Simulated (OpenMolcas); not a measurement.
Multiconfigurational calculation, with input and output: Ni⁴⁺

System: Ni⁴⁺, among 5 point charges of −0.5 e at 1.78 Å, trigonal bipyramid (D3h), axial distortion 1.17, whose field is part of the energies.
Method: state-averaged SS-CASPT2, IPEA shift 0.25, imaginary shift 0.1 hartree, closed shells 3s 3p correlated, active space 6 electrons in the shell 3d, basis ANO-RCC-VDZP, DKH2 scalar Hamiltonian, spin-orbit coupling by RASSI with atomic mean-field integrals (OpenMolcas).

Input:
```
&GATEWAY
Coord
1

Ni 0.0 0.0 0.0
Basis=ANO-RCC-VDZP
Group=NoSym
NoMove
AngMom=0.0 0.0 0.0
AMFI
XField
5 Angstrom 0
1.780000 0.000000 0.000000 -0.500000
-0.890000 1.541525 0.000000 -0.500000
-0.890000 -1.541525 0.000000 -0.500000
0.000000 0.000000 2.082600 -0.500000
0.000000 0.000000 -2.082600 -0.500000
&SEWARD
&RASSCF
FileOrb=start.orb
Symmetry=1
Spin=5
nActEl=6 0 0
Inactive=9
Ras2=5
CIRoot=5 5 1
SDav=5
CIMx=300
Iter=120 100
PrWF=0.3
OrbListing=Nothing
MaxOrb=0
>>> COPY $Project.JobIph JOB001
&RASSCF
FileOrb=start.orb
Symmetry=1
Spin=3
nActEl=6 0 0
Inactive=9
Ras2=5
CIRoot=45 45 1
SDav=45
CIMx=300
Iter=120 100
PrWF=0.3
OrbListing=Nothing
MaxOrb=0
>>> COPY $Project.JobIph JOB002
&RASSCF
FileOrb=start.orb
Symmetry=1
Spin=1
nActEl=6 0 0
Inactive=9
Ras2=5
CIRoot=50 50 1
SDav=50
CIMx=300
Iter=120 100
PrWF=0.3
OrbListing=Nothing
MaxOrb=0
>>> COPY $Project.JobIph JOB003
&RASSI
NrOfJobIphs=3 5 45 50
1 2 3 4 5
1 2 3 4 5 6 7 8 9 10 11 12 13 14 15 16 17 18 19 20 21 22 23 24 25 26 27
28 29 30 31 32 33 34 35 36 37 38 39 40 41 42 43 44 45
1 2 3 4 5 6 7 8 9 10 11 12 13 14 15 16 17 18 19 20 21 22 23 24 25 26 27
28 29 30 31 32 33 34 35 36 37 38 39 40 41 42 43 44 45 46 47 48 49 50
IphNames
JOB001
JOB002
JOB003
EJob
SpinOrbit
DIPRint=1.0
SOCoupling=1000.0
Subsets=2
Property=9
'ANGMOM' 1 'ANGMOM' 2 'ANGMOM' 3 'MLTPL  1' 1 'MLTPL  1' 2 'MLTPL  1' 3
'AMFI' 1 'AMFI' 2 'AMFI' 3
SOProperty=3
'ANGMOM' 1 'ANGMOM' 2 'ANGMOM' 3
>>> COPY JOB001 $Project.JobIph
&CASPT2
Multistate=5 1 2 3 4 5
NoMult
Frozen=5
IPEA=0.25
Imaginary=0.1
MaxIter=60
WThr=0.0 0.3 0.05
PrWF=0.5
NoMix
>>> COPY JOB002 $Project.JobIph
&CASPT2
Multistate=45 1 2 3 4 5 6 7 8 9 10 11 12 13 14 15 16 17 18 19 20 21 22
23 24 25 26 27 28 29 30 31 32 33 34 35 36 37 38 39 40 41 42 43 44 45
NoMult
Frozen=5
IPEA=0.25
Imaginary=0.1
MaxIter=60
WThr=0.0 0.3 0.05
PrWF=0.5
NoMix
>>> COPY JOB003 $Project.JobIph
&CASPT2
Multistate=50 1 2 3 4 5 6 7 8 9 10 11 12 13 14 15 16 17 18 19 20 21 22
23 24 25 26 27 28 29 30 31 32 33 34 35 36 37 38 39 40 41 42 43 44 45 46
47 48 49 50
NoMult
Frozen=5
IPEA=0.25
Imaginary=0.1
MaxIter=60
WThr=0.0 0.3 0.05
PrWF=0.5
NoMix
```

The file start.orb holds starting orbitals from an earlier step. A driver script formed the levels outside the program, from RASSI's spin-orbit matrix and the CASPT2 energies (for multi-state variants, the effective Hamiltonian), averaged over the components of each term or state. The log and the time are those of the CASPT2 step.

Launched with:
```bash
OMP_NUM_THREADS=1 MOLCAS_MEM=1689 MOLCAS_PROJECT=a pymolcas a.inp > a.log  # once for each step of the input, in one work folder
```

The program's output (extracts):
```
--- CASPT2 ---
Orbital specifications:
      -----------------------

      Symmetry species                           1
                                                 a
      Frozen orbitals                            5
      Inactive orbitals                          4
      Active orbitals                            5
      Secondary orbitals                        20
      Deleted orbitals                           0
      Number of basis functions                 34
Type of calculation                        SS-CASPT2
      Fock operator                              state-specific
      IPEA shift                                 0.25
      Real shift                                 0.00
      Imaginary shift                            0.10
      The input orbitals will be transformed to quasi-canonical
Reference energy:       -1517.8034070919
      E2 (Non-variational):      -0.2939759667
      Shift correction:          -0.0000509559
      E2 (Variational):          -0.2940269226
      Total energy:           -1518.0974340145
      Residual norm:              0.0000004491
      Reference weight:           0.96529
      Contributions to the CASPT2 correlation energy
      Active & Virtual Only:         -0.0841223230
      One Inactive Excited:          -0.1466280845
      Two Inactive Excited:          -0.0632255593
Reference energy:       -1517.8034070915
      E2 (Non-variational):      -0.2939759855
      Shift correction:          -0.0000509559
      E2 (Variational):          -0.2940269414
      Total energy:           -1518.0974340329
      Residual norm:              0.0000004491
      Reference weight:           0.96529
      Contributions to the CASPT2 correlation energy
      Active & Virtual Only:         -0.0841223244
      One Inactive Excited:          -0.1466281019
      Two Inactive Excited:          -0.0632255593
::    CASPT2 Root  1     Total energy:  -1518.09743401
::    CASPT2 Root  2     Total energy:  -1518.09743403
::    CASPT2 Root  3     Total energy:  -1518.09478022
::    CASPT2 Root  4     Total energy:  -1518.09457654
::    CASPT2 Root  5     Total energy:  -1518.09457832
--- CASPT2 ---
Orbital specifications:
      -----------------------

      Symmetry species                           1
                                                 a
      Frozen orbitals                            5
      Inactive orbitals                          4
      Active orbitals                            5
      Secondary orbitals                        20
      Deleted orbitals                           0
      Number of basis functions                 34
Type of calculation                        SS-CASPT2
      Fock operator                              state-specific
      IPEA shift                                 0.25
      Real shift                                 0.00
      Imaginary shift                            0.10
      The input orbitals will be transformed to quasi-canonical
Reference energy:       -1517.6709631480
      E2 (Non-variational):      -0.2983080694
      Shift correction:          -0.0000512465
      E2 (Variational):          -0.2983593159
      Total energy:           -1517.9693224639
      Residual norm:              0.0000001216
      Reference weight:           0.96472
      Contributions to the CASPT2 correlation energy
      Active & Virtual Only:         -0.0831280333
      One Inactive Excited:          -0.1581581563
      Two Inactive Excited:          -0.0570218798
Reference energy:       -1517.6709631480
      E2 (Non-variational):      -0.2983085495
      Shift correction:          -0.0000512453
      E2 (Variational):          -0.2983597947
      Total energy:           -1517.9693229428
      Residual norm:              0.0000001216
      Reference weight:           0.96472
      Contributions to the CASPT2 correlation energy
      Active & Virtual Only:         -0.0831277559
      One Inactive Excited:          -0.1581581174
      Two Inactive Excited:          -0.0570226762
::    CASPT2 Root  1     Total energy:  -1517.96932246
::    CASPT2 Root  2     Total energy:  -1517.96932294
::    CASPT2 Root  3     Total energy:  -1517.96764026
::    CASPT2 Root  4     Total energy:  -1517.96774692
::    CASPT2 Root  5     Total energy:  -1517.96774679
::    CASPT2 Root  6     Total energy:  -1517.96695892
::    CASPT2 Root  7     Total energy:  -1517.96697520
::    CASPT2 Root  8     Total energy:  -1517.96641205
::    CASPT2 Root  9     Total energy:  -1517.96646373
::    CASPT2 Root 10     Total energy:  -1517.96681245
::    CASPT2 Root 11     Total energy:  -1517.96681266
::    CASPT2 Root 12     Total energy:  -1517.97255631
::    CASPT2 Root 13     Total energy:  -1517.97255627
::    CASPT2 Root 14     Total energy:  -1517.97255485
::    CASPT2 Root 15     Total energy:  -1517.96084298
::    CASPT2 Root 16     Total energy:  -1517.96027203
::    CASPT2 Root 17     Total energy:  -1517.96027314
::    CASPT2 Root 18     Total energy:  -1517.95995339
::    CASPT2 Root 19     Total energy:  -1517.95995337
::    CASPT2 Root 20     Total energy:  -1517.95888441
::    CASPT2 Root 21     Total energy:  -1517.95898072
::    CASPT2 Root 22     Total energy:  -1517.93920782
::    CASPT2 Root 23     Total energy:  -1517.93920910
::    CASPT2 Root 24     Total energy:  -1517.93863583
::    CASPT2 Root 25     Total energy:  -1517.93871361
::    CASPT2 Root 26     Total energy:  -1517.93767696
::    CASPT2 Root 27     Total energy:  -1517.93767697
::    CASPT2 Root 28     Total energy:  -1517.93712193
::    CASPT2 Root 29     Total energy:  -1517.93787674
::    CASPT2 Root 30     Total energy:  -1517.93785975
--- CASPT2 ---
Orbital specifications:
      -----------------------

      Symmetry species                           1
                                                 a
      Frozen orbitals                            5
      Inactive orbitals                          4
      Active orbitals                            5
      Secondary orbitals                        20
      Deleted orbitals                           0
      Number of basis functions                 34
Type of calculation                        SS-CASPT2
      Fock operator                              state-specific
      IPEA shift                                 0.25
      Real shift                                 0.00
      Imaginary shift                            0.10
      The input orbitals will be transformed to quasi-canonical
Reference energy:       -1517.6054376763
      E2 (Non-variational):      -0.2966799097
      Shift correction:          -0.0000496627
      E2 (Variational):          -0.2967295724
      Total energy:           -1517.9021672487
      Residual norm:              0.0000001416
      Reference weight:           0.96532
      Contributions to the CASPT2 correlation energy
      Active & Virtual Only:         -0.0816450321
      One Inactive Excited:          -0.1610722047
      Two Inactive Excited:          -0.0539626729
Reference energy:       -1517.6054376763
      E2 (Non-variational):      -0.2966042193
      Shift correction:          -0.0000496751
      E2 (Variational):          -0.2966538945
      Total energy:           -1517.9020915708
      Residual norm:              0.0000001412
      Reference weight:           0.96533
      Contributions to the CASPT2 correlation energy
      Active & Virtual Only:         -0.0816014117
      One Inactive Excited:          -0.1610401299
      Two Inactive Excited:          -0.0539626776
::    CASPT2 Root  1     Total energy:  -1517.90216725
::    CASPT2 Root  2     Total energy:  -1517.90209157
::    CASPT2 Root  3     Total energy:  -1517.90419747
::    CASPT2 Root  4     Total energy:  -1517.90419772
::    CASPT2 Root  5     Total energy:  -1517.90304548
::    CASPT2 Root  6     Total energy:  -1517.90304620
::    CASPT2 Root  7     Total energy:  -1517.90101174
::    CASPT2 Root  8     Total energy:  -1517.90102887
::    CASPT2 Root  9     Total energy:  -1517.90111688
::    CASPT2 Root 10     Total energy:  -1517.90124733
::    CASPT2 Root 11     Total energy:  -1517.90049614
::    CASPT2 Root 12     Total energy:  -1517.90049660
::    CASPT2 Root 13     Total energy:  -1517.90050978
::    CASPT2 Root 14     Total energy:  -1517.90133775
::    CASPT2 Root 15     Total energy:  -1517.90091727
::    CASPT2 Root 16     Total energy:  -1517.90091723
::    CASPT2 Root 17     Total energy:  -1517.90112778
::    CASPT2 Root 18     Total energy:  -1517.90112716
::    CASPT2 Root 19     Total energy:  -1517.89792485
::    CASPT2 Root 20     Total energy:  -1517.89785434
::    CASPT2 Root 21     Total energy:  -1517.89599235
::    CASPT2 Root 22     Total energy:  -1517.89599115
::    CASPT2 Root 23     Total energy:  -1517.87513391
::    CASPT2 Root 24     Total energy:  -1517.86929120
::    CASPT2 Root 25     Total energy:  -1517.86929117
::    CASPT2 Root 26     Total energy:  -1517.86846497
::    CASPT2 Root 27     Total energy:  -1517.86848980
::    CASPT2 Root 28     Total energy:  -1517.86571705
::    CASPT2 Root 29     Total energy:  -1517.82171187
::    CASPT2 Root 30     Total energy:  -1517.82171177
```

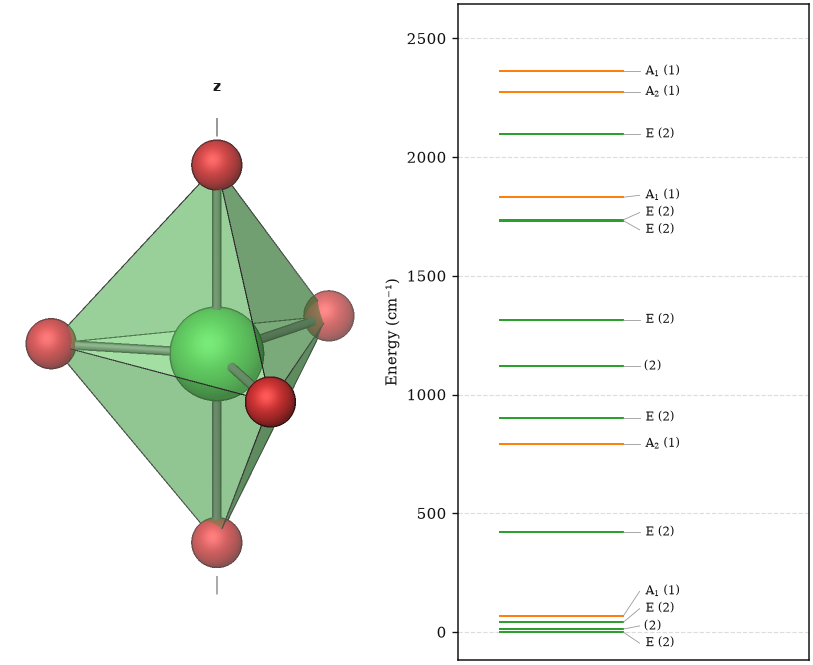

Figure 1. Ni⁴⁺ (3d⁶) among 5 point charges of −0.5 e at 1.78 Å, arranged as: trigonal bipyramid (D3h), axial distortion 1.17, with its levels. Labels give the representation in O, Td, D4 or D3 as the site allows (double group for half-integer spin) where it could be assigned and, in brackets, the degeneracy; spin-free states, where drawn, share the zero of the spin-orbit levels. The ground level is E, doubly degenerate, 100 % from states of spin multiplicity 5. Its principal g values are 0.00, 0.00 and 6.02, easy-axis. The next level lies at 12 cm⁻¹.

Summary:

- outcome: converged
- energy of the lowest spin-free term: −1518.09743 hartree
- energy of the lowest spin-orbit level: −1518.10091 hartree
- CASPT2 correlation energy: −0.2940 hartree
- largest spread among components of a term: 28.6 cm⁻¹
- lowest reference weight: 0.956
- hardware: 1 thread of Arm Neoverse V1, 24 GiB of memory available, shared host
- wall time: 8.2 s

Remarks:

To bear in mind: point charges lack covalency, field too small at true ligand charges; small active space favours high spin, ground spin may be wrong.
